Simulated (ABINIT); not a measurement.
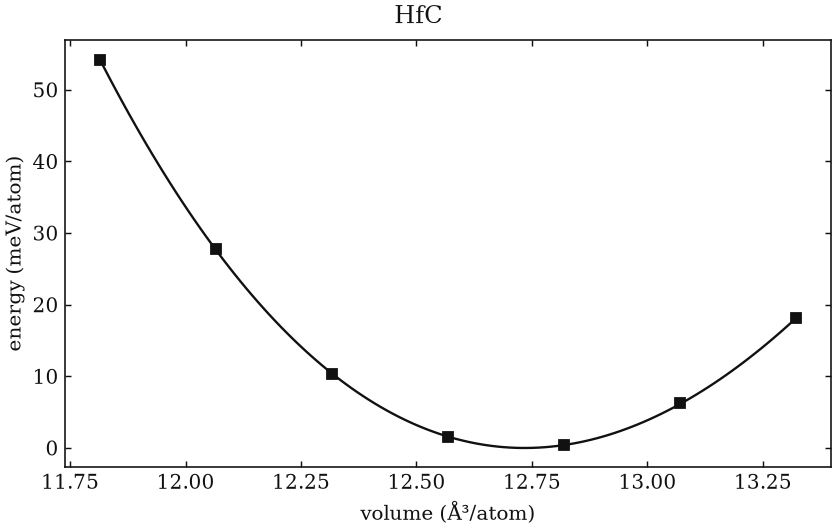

The figure shows the energy against volume for HfC, space group Fm-3m (No. 225).

Starting cell:
```xyz
2
Lattice="0.0000 2.3250 2.3250 2.3250 0.0000 2.3250 2.3250 2.3250 0.0000" Properties=species:S:1:pos:R:3 pbc="T T T"
Hf    2.3250    2.3250    2.3250
C     0.0000    0.0000    0.0000
```

Computed with ABINIT 10.8.3: plane-wave DFT, no spin polarisation; energies at scaled volumes of the given cell, shape and fractions fixed, counted from the fit's minimum, third-order Birch-Murnaghan fit. Level: revPBE.

- k mesh: 10×10×10
- occupations: Fermi–Dirac
- smearing width: 0.05 eV
- potentials: JTH PAW PBE v2.0
- wave cutoff: 517 eV
- program settings: ecut fine grid 1034.03 eV

From this curve and the settings, what does the calculation give for the pressure at the same points?

The pressure falls from 19.91 GPa at volume 11.81 Å³/atom to −9.72 GPa at 13.32 Å³/atom, and changes sign near 12.72 Å³/atom.

```
volume (Å³/atom)  pressure (GPa)
           11.81           19.91
           12.07           13.67
           12.32            8.01
           12.57            2.90
           12.82           -1.76
           13.07           -5.95
           13.32           -9.72
```

Limits of the calculation: pressures at fixed basis lie under the slope of the energies.

The revPBE equation of state behind this (2 atoms in its input) took 44 s on one thread of Intel Xeon 6975P-C (Granite Rapids). Command: `abinit run.abi > log 2>&1`. The host was shared, so the time is rough.
